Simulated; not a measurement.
**Single-point calculation, with input and output: C₃H₇S (charge −1)**

System: C₃H₇S, charge −1, multiplicity 9.
Method: UKS r2SCAN0/def2-SVP.

Some settings of this run were made unusual or wrong on purpose. The geometry comes from this level: PBE0-D4/def2-TZVP. Figures and captions count atoms from 1; the log counts them from 0 in places.

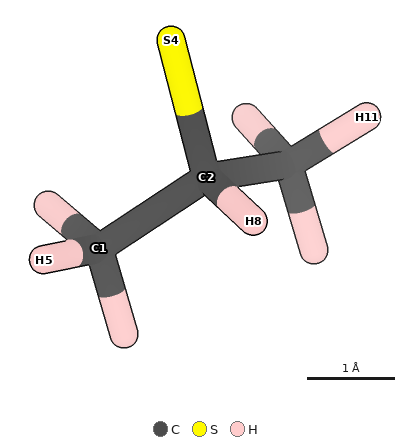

The input geometry (stick view, seen at a tilt; atoms are numbered from 1 in the order of the input). Bond lengths as drawn: C–C 1.52 Å, C–H 1.09 to 1.10 Å and C–S 1.80 Å.

**The input**
```yaml
crystal:
  periodic: [false, false, false]
  atoms:
    - {symbol: C, position_ang: [-0.466537, 0.974568, -0.703943]}
    - {symbol: C, position_ang: [-0.058035, -0.446592, -0.346120]}
    - {symbol: C, position_ang: [0.641758, -0.530955, 1.002151]}
    - {symbol: S, position_ang: [-1.424554, -1.608685, -0.483687]}
    - {symbol: H, position_ang: [-0.925739, 1.016636, -1.691778]}
    - {symbol: H, position_ang: [-1.186962, 1.360658, 0.021385]}
    - {symbol: H, position_ang: [0.405825, 1.634634, -0.692991]}
    - {symbol: H, position_ang: [0.628292, -0.820581, -1.121956]}
    - {symbol: H, position_ang: [1.516374, 0.126023, 1.017839]}
    - {symbol: H, position_ang: [-0.029777, -0.212693, 1.803354]}
    - {symbol: H, position_ang: [0.964655, -1.549911, 1.216446]}
basis:
  gaussian: {orbitals: def2-SVP}
total_charge: -1
magnetization: {spin_polarized: true, initial_magnetization: 8}
hamiltonian: {xc: {name: r2SCAN0}}
output: {forces: true}
```

Run on 4 threads of Arm Neoverse V1, 23 GiB of memory available, shared host.

Launch command:
```bash
dft run in.yaml --threads 4 --pin off --events-out ev --progress --plain --max-ram 10444MiB
```

**Log**
```
Functional definition: r2SCAN0
  name "r2SCAN0"
  cite "Bursch, Neugebauer, Ehlert & Grimme, J. Chem. Phys. 156, 134105 (2022) doi:10.1063/5.0086040"
  cite "Furness, Kaplan, Ning, Perdew & Sun, J. Phys. Chem. Lett. 11, 8208 (2020) doi:10.1021/acs.jpclett.0c02405"
  cite "Furness, Kaplan, Ning, Perdew & Sun, J. Phys. Chem. Lett. 11, 9248 (2020) doi:10.1021/acs.jpclett.0c03077"
  parent r2scan
  parameter a = 0.25
  parameter k0 = 0.174
  parameter k1 = 0.065
  parameter a1 = 4.9479
  exchange = (1 - a)*r2scan_x(k0 = k0, k1 = k1, a1 = a1) + a*exact_x
  correlation = r2scan_c
957 factors; integrals over basis functions are off by at most 1.6e-3 eV
mean field evaluation 1: about -14010.7904 eV, gradient 3.8e1 eV
mean field evaluation 2: about -13930.1885 eV, gradient 1.1e2 eV
mean field evaluation 4: about -14021.0048 eV, gradient 8.0e0 eV
mean field evaluation 8: about -14021.9851 eV, gradient 1.0e0 eV
mean field evaluation 16: about -14022.0169 eV, gradient 1.5e-2 eV
mean field evaluation 32: about -14022.0412 eV, gradient 1.8e-1 eV
mean field evaluation 64: about -14022.1517 eV, gradient 1.8e-5 eV
mean field evaluation 96: about -14022.0735 eV, gradient 6.5e-1 eV
a density is far from that of the atoms, so the factors are made again for it
1027 factors; integrals over basis functions are off by at most 1.5e-3 eV
mean field evaluation 128: about -14022.1517 eV, gradient 8.8e-6 eV
mean field -14022.15173093 eV, -515.3045715558 hartree, gradient 7.9e-7 eV, S^2 20.013966; 0 other end points of the search recorded, 0 dependent functions left out
the calculation of the forces begins
reference -14022.15174055 eV, -515.3045719095 hartree; 25, 17 occupied and 70, 78 virtual orbitals, 1027 factors
Total energy: -14022.15174055 eV, -515.3045719095 hartree
Atom 0 at    -0.466537     0.974568    -0.703943 Å, force     5.048394    -3.789061     7.615896 eV/Å
Atom 1 at    -0.058035    -0.446592    -0.346120 Å, force     0.999130    10.060105     4.968670 eV/Å
Atom 2 at     0.641758    -0.530955     1.002151 Å, force    -0.148563     0.781606    -2.604426 eV/Å
Atom 3 at    -1.424554    -1.608685    -0.483687 Å, force    -6.055188    -6.101601    -1.259696 eV/Å
Atom 4 at    -0.925739     1.016636    -1.691778 Å, force    -2.487552    -0.322000    -5.735852 eV/Å
Atom 5 at    -1.186962     1.360658     0.021385 Å, force    -1.825920     1.268077     1.082194 eV/Å
Atom 6 at     0.405825     1.634634    -0.692991 Å, force     0.709108     1.272767    -0.641759 eV/Å
Atom 7 at     0.628292    -0.820581    -1.121956 Å, force     3.977988    -3.833255    -5.270610 eV/Å
Atom 8 at     1.516374     0.126023     1.017839 Å, force     1.335857     1.163496     0.346177 eV/Å
Atom 9 at    -0.029777    -0.212693     1.803354 Å, force    -1.674121     1.054170     2.135512 eV/Å
Atom 10 at     0.964655    -1.549911     1.216446 Å, force     0.120865    -1.554304    -0.636105 eV/Å
Dipole moment:    -0.764910    -1.033408     0.166472 e Å
```

**Outcome**

```json
{"quantity": "outcome", "value": "converged"}
{"quantity": "total energy", "value": "−14022.1517 eV"}
{"quantity": "⟨S²⟩", "value": "20.014"}
{"quantity": "SCF solution under orbital rotations", "value": "stable"}
{"quantity": "largest force (length of the vector)", "value": "11.265 eV/Å"}
{"quantity": "wall time", "value": "38 s (CPU time 2.5 min)"}
{"quantity": "peak memory", "value": "0.47 GiB"}
```

**What went wrong**

The input was spoiled on purpose: spin. The run converged all the same; its numbers are those of the faulty input and shouldn't be used.
